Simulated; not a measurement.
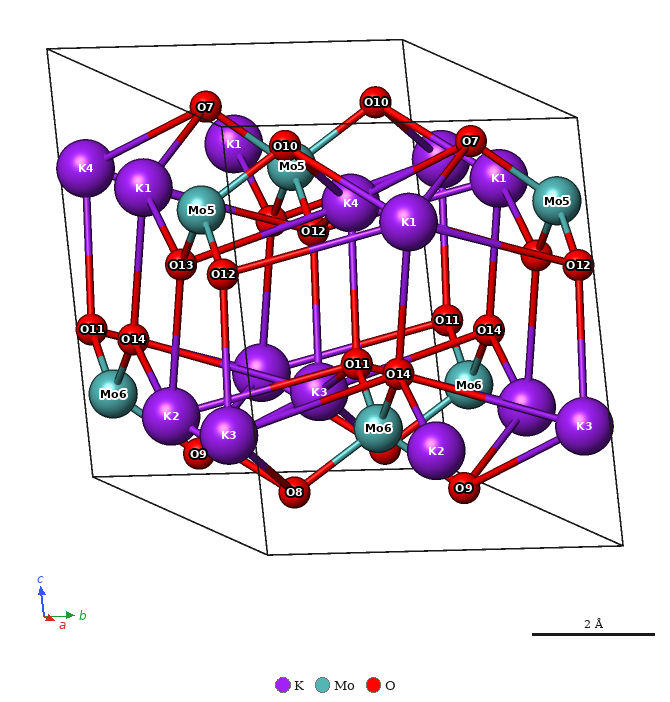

*The structure (ball-and-stick view of the cell 2 times as large as that of the calculation, set on its symmetry axes, seen slightly off an axis; atoms are numbered from 1 in the order of the input).*

# Field-gradient calculation, with input and output: K₂MoO₄

System: K₂MoO₄ (C2/m, 14 atoms in the cell).
Method: DFT, PBE, dispersion d4, plane waves, PAW, no spin polarisation.

The structure derives from a Materials Project entry. Figures and captions count atoms from 1; the log counts them from 0 in places.

Input file:
```yaml
crystal:
  lattice:
    - [6.1692698499, -3.019183925, 0.0]
    - [6.1692698499, 3.019183925, 0.0]
    - [-3.2429558486, 0.0, 6.7702858109]
  atoms:
    - { symbol: K, position: [0.49067061, 0.49067061, 0.76537788] }
    - { symbol: K, position: [0.50932939, 0.50932939, 0.23462212] }
    - { symbol: K, position: [0.84479512, 0.84479512, 0.25107818] }
    - { symbol: K, position: [0.15520488, 0.15520488, 0.74892182] }
    - { symbol: Mo, position: [0.82429602, 0.82429602, 0.77403426] }
    - { symbol: Mo, position: [0.17570398, 0.17570398, 0.22596574] }
    - { symbol: O, position: [0.09630325, 0.61883502, 0.92456619] }
    - { symbol: O, position: [0.38116498, 0.90369675, 0.07543381] }
    - { symbol: O, position: [0.90369675, 0.38116498, 0.07543381] }
    - { symbol: O, position: [0.61883502, 0.09630325, 0.92456619] }
    - { symbol: O, position: [0.08794494, 0.08794494, 0.36048132] }
    - { symbol: O, position: [0.91205506, 0.91205506, 0.63951868] }
    - { symbol: O, position: [0.66786836, 0.66786836, 0.6178855] }
    - { symbol: O, position: [0.33213164, 0.33213164, 0.3821145] }
kpoints:
  mp_grid: { grid: [4, 4, 3] }
scf:
  occupations: { method: fermi_dirac, width: 0.02 }
hamiltonian:
  xc: pbe
  pseudopotentials: { kind: paw }
  dispersion: d4
output:
  forces: true
  stress: true
  populations: true
  efg:
    quadrupole_moments_barn: { K: 0.0603, Mo: -0.022, O: -0.02558 }
    contact_densities: true
basis:
  ecutwfc: "450 eV"
```

Run as:
```bash
dft run input.yaml --threads 1 --pin off --max-ram 2560MiB --backend cpu --events-out ev --progress --plain --runs-dir out
```

Output:
```
Mo: output.efg is read without spin–orbit coupling, which moves field gradients at and beside such atoms by some per cent and up to a factor of two; PAW files take it under magnetization.noncollinear and magnetization.spin_orbit
Engine: dft, aarch64-unknown-linux-gnu
Pseudopotentials: kind: paw
Pseudopotential: K, paw, valence charge 9, recommended cutoff 420 eV (normal), K.paw
Pseudopotential: Mo, paw, valence charge 14, recommended cutoff 420 eV (normal), Mo.paw
Pseudopotential: O, paw, valence charge 6, recommended cutoff 420 eV (normal), O.paw
Functional definition: PBE
  parameter kappa = 0.804
  parameter beta = 0.06672455060314922
  exchange = pbe_x(kappa = kappa, mu = beta*pi^2/3)
  correlation = pbe_c(beta = beta)
Crystal: 14 atoms, lattice volume = 252.209 Å³
Basis set: ecut = 450 eV, 5447 PW (Γ), exchange–correlation on 96×96×108 points (8 copies of the dense FFT grid, shifted against one another)
Bands: 70, of which v1, the nominal top of the filled ones, is band 56 counted from 1 (55 counted from 0)
Symmetry: 4 space group operations
Space group: C2/m (ITA 12), of the structure as read, at distance tolerance 6.3e-5 Å
k-points: 17 of 48
Non-local potential: K, projectors of the file, l = 0: 3, l = 1: 2, l = 2: 2
Non-local potential: Mo, projectors of the file, l = 0: 3, l = 1: 2, l = 2: 2, l = 3: 1
Non-local potential: O, projectors of the file, l = 0: 2, l = 1: 2, l = 2: 1
PAW form: soft (Blöchl's): semilocal exchange-correlation on the pseudo side does not see the compensation charge
PAW one-centre angular grid: K, 110 points (default); XC on 64 Gauss nodes
PAW one-centre angular grid: Mo, 590 points (default); XC on 64 Gauss nodes
PAW one-centre angular grid: O, 110 points (default); XC on 64 Gauss nodes
Initial density: superposition of atomic densities (neutral atoms: chi_scale 0, normalization atom), corrected by the library's trained network
Initial wavefunctions: pseudopotential atomic-orbital guess
Functional: x = pbe(κ = 0.804, μ = 0.2195149727645171), c = pbe(β = 0.06672455060314922)
SCF iter   1: F=—  HF=-20614.614744 eV  |F-HF|=—  |Δ(HF+E_count)|=         —  Δρ=9.65e-4  dr2=7.69e-4  ethr=1.77e-3  ⟨swp⟩=6.2  Hψ=4812  notcnv=0  defer=1
preconditioner: auto → Resta (q_TF=auto, 2.383 Å⁻¹)  ε∞=3.9  [insulator: Δε(μ)=4.425 eV  Ē_g=12.965 eV  σ=0.020 eV  W_gap=1.00  n_scr=60 (ndim 8)  ℏωp=21.9 eV  f_vac=0.110  D(μ)=0.00/eV (n_scr^D=0)  ε∞_Penn≈3.9]
SCF iter   2: F=—  HF=-20614.617394 eV  |F-HF|=—  |Δ(HF+E_count)|=   2.65e-3  Δρ=5.09e-4  dr2=2.75e-4  ethr=6.87e-7  ⟨swp⟩=2.0  Hψ=2391  notcnv=0  defer=117
SCF iter   3: F=—  HF=-20614.617966 eV  |F-HF|=—  |Δ(HF+E_count)|=   5.72e-4  Δρ=2.70e-4  dr2=9.69e-5  ethr=2.45e-7  ⟨swp⟩=2.0  Hψ=1431  notcnv=0  defer=117
SCF iter   4: F=—  HF=-20614.618143 eV  |F-HF|=—  |Δ(HF+E_count)|=   1.77e-4  Δρ=4.85e-5  dr2=5.12e-6  ethr=8.65e-8  ⟨swp⟩=2.0  Hψ=1771  notcnv=0  defer=117
SCF iter   5: F=—  HF=-20614.618150 eV  |F-HF|=—  |Δ(HF+E_count)|=   7.04e-6  Δρ=1.95e-5  dr2=1.28e-6  ethr=4.57e-9  ⟨swp⟩=2.0  Hψ=1555  notcnv=0  defer=117
SCF iter   6: F=—  HF=-20614.618152 eV  |F-HF|=—  |Δ(HF+E_count)|=   1.98e-6  Δρ=1.58e-5  dr2=6.09e-7  ethr=1.14e-9  ⟨swp⟩=2.0  Hψ=1756  notcnv=0  defer=117
SCF iter   7: F=-20614.618152 eV  HF=-20614.618152 eV  |F-HF|=1.34e-8  |Δ(HF+E_count)|=   5.97e-8  Δρ=6.16e-6  dr2=8.90e-8  ethr=8.93e-11  ⟨swp⟩=8.8  Hψ=5299  notcnv=0
SCF 1 converged in 7 iterations: F = -20614.618152 eV  dr2 = 8.90e-8
  greatest PAW one-centre occupation: 0.999 electrons in one spin orbital (limit 2), on the Mo atom at site 5 (counted from 0), in its partial waves of l = 0
```

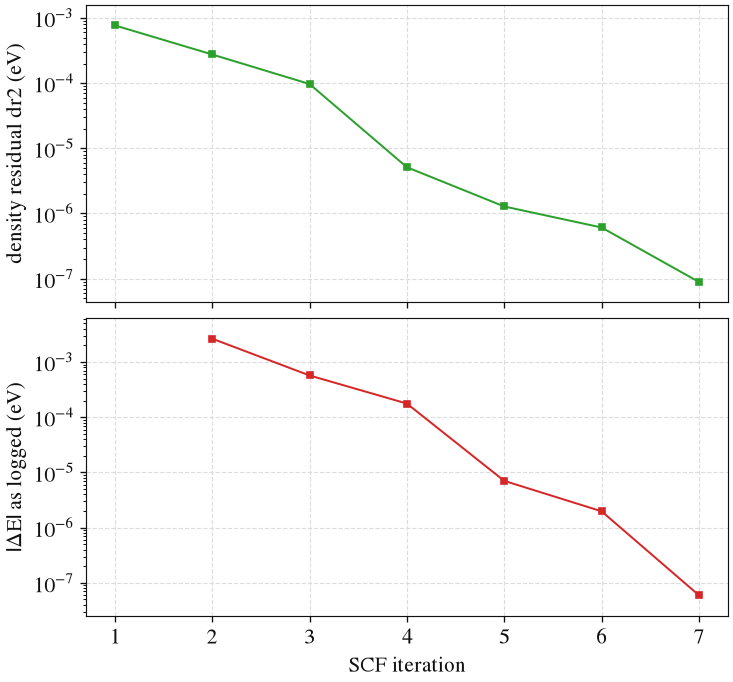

*Convergence of the self-consistent field: density residual dr2 and size of the energy change against the SCF iteration.*

The residual falls at every step.

```
SCF converged after 7 iterations
Free energy (F): -20614.618152 eV
Harris-Foulkes:  -20614.618152 eV  (|F-HF|=1.34e-8)
Internal energy: -20614.618152 eV  (E = F + TS)
E sigma→0 (E₀):  -20614.618152 eV
Fermi energy:    5.808983 eV
--- Per-component energies (eV) ---
  E_band       = -1058.290671
  E_kinetic    = 3294.579634
  E_local      = -9121.253376  (includes V_loc(G=0)·N_el)
  E_nonlocal   = 717.071351
  E_hartree    = 3303.114482
  E_xc         = -1497.782107
  E_vxc        = -1869.585967  (∫ρ·V_xc dr)
  E_paw        = -10791.368826  (= ΣΔE_a)
  E_vpaw       = -685.347828  (= ΣTr[D̂ρ^β])
  E_aug_tail   = 0.016829  (compensation charges beyond the density's cutoff)
  E_ewald      = -6517.221216
  E_disp       = -1.774924  (pairwise vdW)
  E_smearing   = -0.000000  (= −TS)
  E_closure    = 0.000000  (closes the sum)
  Σ components = -20614.618152   (vs F -20614.618152, Δ=0.00e0)
--- Forces (eV/Å), atoms counted from 1 ---
  atom   1  K      0.00042545    -0.00000000    -0.04765232
  atom   2  K     -0.00042545     0.00000000     0.04765232
  atom   3  K     -0.02403204     0.00000000     0.03737038
  atom   4  K      0.02403204    -0.00000000    -0.03737038
  atom   5  Mo    -0.00302279    -0.00000000    -0.06745701
  atom   6  Mo     0.00302279     0.00000000     0.06745701
  atom   7  O     -0.02162055    -0.33866994     0.24823896
  atom   8  O      0.02162055    -0.33866994    -0.24823896
  atom   9  O      0.02162055     0.33866994    -0.24823896
  atom  10  O     -0.02162055     0.33866994     0.24823896
  atom  11  O     -0.34030014     0.00000000     0.22834441
  atom  12  O      0.34030014    -0.00000000    -0.22834441
  atom  13  O     -0.31034722    -0.00000000    -0.25412856
  atom  14  O      0.31034722     0.00000000     0.25412856
  max |Σ_I F_I| component: 0.00e0 eV/Å
--- Stress (GPa, compression-positive) ---
        1.721104      -0.000000      -0.070147
       -0.000000       1.928384       0.000000
       -0.070147       0.000000       1.724076
  P = ⅓ Tr σ = 1.7912 GPa (17.912 kbar)
--- PAW observables at the nuclei: V_zz in 10²¹ V/m², potentials from the cell's mean, atoms counted from 1 ---
  atom   1  K  V_zz =    -1.758802   η = 0.4498   by run symmetry: allowed   C_q = -2.5644 MHz
            electrostatic potential = -2065.254525 V   contact ρ = 34766.646335 e/Å³
  atom   2  K  V_zz =    -1.758802   η = 0.4498   by run symmetry: allowed   C_q = -2.5644 MHz
            electrostatic potential = -2065.254525 V   contact ρ = 34766.646335 e/Å³
  atom   3  K  V_zz =    -1.815917   η = 0.9676   by run symmetry: allowed   C_q = -2.6477 MHz
            electrostatic potential = -2065.341443 V   contact ρ = 34766.683769 e/Å³
  atom   4  K  V_zz =    -1.815917   η = 0.9676   by run symmetry: allowed   C_q = -2.6477 MHz
            electrostatic potential = -2065.341443 V   contact ρ = 34766.683769 e/Å³
  atom   5  Mo V_zz =    -3.056792   η = 0.4869   by run symmetry: allowed   C_q = +1.6261 MHz
            electrostatic potential = -6344.722895 V   contact ρ = 595304.239840 e/Å³
  atom   6  Mo V_zz =    -3.056792   η = 0.4869   by run symmetry: allowed   C_q = +1.6261 MHz
            electrostatic potential = -6344.722895 V   contact ρ = 595304.239840 e/Å³
  atom   7  O  V_zz =    -1.268689   η = 0.8580   by run symmetry: allowed   C_q = +0.7847 MHz
            electrostatic potential = -620.388263 V   contact ρ = 2159.213029 e/Å³
  atom   8  O  V_zz =    -1.268689   η = 0.8580   by run symmetry: allowed   C_q = +0.7847 MHz
            electrostatic potential = -620.388263 V   contact ρ = 2159.213029 e/Å³
  atom   9  O  V_zz =    -1.268689   η = 0.8580   by run symmetry: allowed   C_q = +0.7847 MHz
            electrostatic potential = -620.388263 V   contact ρ = 2159.213029 e/Å³
  atom  10  O  V_zz =    -1.268689   η = 0.8580   by run symmetry: allowed   C_q = +0.7847 MHz
            electrostatic potential = -620.388263 V   contact ρ = 2159.213029 e/Å³
  atom  11  O  V_zz =    +1.163912   η = 0.5703   by run symmetry: allowed   C_q = -0.7199 MHz
            electrostatic potential = -620.419024 V   contact ρ = 2159.121221 e/Å³
  atom  12  O  V_zz =    +1.163912   η = 0.5703   by run symmetry: allowed   C_q = -0.7199 MHz
            electrostatic potential = -620.419024 V   contact ρ = 2159.121221 e/Å³
  atom  13  O  V_zz =    +1.158463   η = 0.3288   by run symmetry: allowed   C_q = -0.7165 MHz
            electrostatic potential = -620.389578 V   contact ρ = 2159.152529 e/Å³
  atom  14  O  V_zz =    +1.158463   η = 0.3288   by run symmetry: allowed   C_q = -0.7165 MHz
            electrostatic potential = -620.389578 V   contact ρ = 2159.152529 e/Å³
--- Band table (eV; the first three rows and the last of 17) ---
  k-point 0: bands = ["-56.6056", "-56.6055", "-30.9738", "-30.9737", "-30.9544", "-30.9544", "-30.9367", "-30.9329", "-23.6715", "-23.6321", "-23.5759", "-23.5669", "-12.3491", "-12.2087", "-11.9775", "-11.9069", "-11.8694", "-11.8504", "-11.8246", "-11.7652", "-7.3138", "-7.3005", "-7.2585", "-7.2105", "-7.1507", "-7.0761", "-7.0563", "-7.0498", "-7.0470", "-7.0469", "-7.0067", "-6.9677", "0.3338", "0.3635", "0.3916", "0.5265", "0.5382", "0.6516", "0.6594", "0.7096", "0.7414", "0.7624", "1.7102", "1.8767", "2.3526", "2.5704", "2.6353", "2.8743", "2.8927", "3.0993", "3.1022", "3.2465", "3.3168", "3.3480", "3.3868", "3.4412", "8.0343", "8.1850", "8.2872", "8.4909", "8.5737", "9.8635", "9.8716", "10.0651", "10.1114", "10.3499", "10.4841", "11.8144", "12.1041", "12.1749"]
  k-point 1: bands = ["-56.6056", "-56.6055", "-30.9741", "-30.9734", "-30.9545", "-30.9542", "-30.9365", "-30.9331", "-23.6668", "-23.6370", "-23.5736", "-23.5688", "-12.3546", "-12.2616", "-11.9388", "-11.8868", "-11.8693", "-11.8505", "-11.8242", "-11.7673", "-7.3004", "-7.2739", "-7.2716", "-7.1903", "-7.1706", "-7.0835", "-7.0614", "-7.0529", "-7.0425", "-7.0257", "-7.0075", "-6.9881", "0.2902", "0.3443", "0.4236", "0.5043", "0.5319", "0.6176", "0.6514", "0.6699", "0.6903", "0.7537", "1.7775", "1.9816", "2.4736", "2.6069", "2.6347", "2.8080", "2.8881", "3.0747", "3.0976", "3.2315", "3.2416", "3.3403", "3.3758", "3.4793", "8.0179", "8.1914", "8.2598", "8.5027", "9.1551", "9.8331", "9.8760", "10.0370", "10.1930", "10.3147", "10.4127", "10.7761", "12.2573", "12.2581"]
  k-point 2: bands = ["-56.6056", "-56.6055", "-30.9740", "-30.9736", "-30.9545", "-30.9542", "-30.9366", "-30.9329", "-23.6689", "-23.6302", "-23.5775", "-23.5694", "-12.3362", "-12.2125", "-11.9767", "-11.9216", "-11.8782", "-11.8499", "-11.8123", "-11.7739", "-7.3145", "-7.2705", "-7.2341", "-7.2022", "-7.1709", "-7.0894", "-7.0735", "-7.0638", "-7.0375", "-7.0235", "-7.0046", "-6.9684", "0.3003", "0.3487", "0.3925", "0.4360", "0.5156", "0.5742", "0.6415", "0.6754", "0.7136", "0.7412", "1.9038", "2.0112", "2.4562", "2.5480", "2.6794", "2.8836", "2.9392", "3.0653", "3.0989", "3.1911", "3.2674", "3.2972", "3.3425", "3.4654", "8.1683", "8.2408", "8.2869", "8.4270", "9.1375", "9.7404", "9.8643", "9.8969", "10.0399", "10.2753", "10.3662", "11.7888", "12.0889", "12.1504"]
  k-point 16: bands = ["-56.6056", "-56.6055", "-30.9741", "-30.9734", "-30.9547", "-30.9541", "-30.9367", "-30.9329", "-23.6638", "-23.6361", "-23.5761", "-23.5699", "-12.3497", "-12.3005", "-11.9382", "-11.9178", "-11.8799", "-11.8379", "-11.7797", "-11.7479", "-7.3038", "-7.2660", "-7.2333", "-7.1694", "-7.1430", "-7.1261", "-7.0914", "-7.0505", "-7.0466", "-7.0310", "-7.0163", "-6.9875", "0.1892", "0.2860", "0.4529", "0.4933", "0.5568", "0.6231", "0.6559", "0.7128", "0.7298", "0.8157", "1.8212", "1.9667", "2.4028", "2.6283", "2.6562", "2.7837", "2.9182", "2.9491", "3.0048", "3.2003", "3.2330", "3.3321", "3.3923", "3.5978", "8.2480", "8.2676", "8.3115", "8.5844", "9.4326", "9.6318", "9.8583", "10.0071", "10.0521", "10.3335", "10.4473", "11.1016", "11.7476", "11.8957"]
--- Löwdin populations: 14 sites ---
  site symbol       q [e]
     0      K      8.1846
     1      K      8.1846
     2      K      8.1830
     3      K      8.1830
     4     Mo     12.4345
     5     Mo     12.4345
     6      O      6.7140
     7      O      6.7140
     8      O      6.7140
     9      O      6.7140
    10      O      6.7251
    11      O      6.7251
    12      O      6.7228
    13      O      6.7228
  spilling = 0.005753 (of n_electrons = 112.000000)
```

Key numbers:

| quantity | value |
| --- | --- |
| outcome | converged |
| space group (tolerance 0.01 Å) | C2/m (12) |
| electrons treated | 112 |
| free energy | −20614.6182 eV |
| Fermi energy | 5.809 eV |
| gap on the k-point mesh | 4.42 eV |
| pressure | 1.79 GPa |
| field gradient V_zz (10²¹ V/m²) | K −1.76, K −1.76, K −1.82, K −1.82, Mo −3.06, Mo −3.06, O −1.27, O −1.27 (the first 8 of 14 sites) |
| largest force (length of the vector) | 0.420 eV/Å |
| hardware | 1 thread of Arm Neoverse V2, 24 GiB of memory available, shared host |
| wall time | 26 s |
| peak memory | 0.67 GiB |

Remarks:

Settings chosen away from the usual ones: magnetization = null, basis.ecutwfc = "450 eV", hamiltonian.dispersion = "d4". These settings are looser than, or depart from, a standard set-up, so the numbers are not reference values for this system. The program warns: the field gradients leave out spin–orbit coupling.
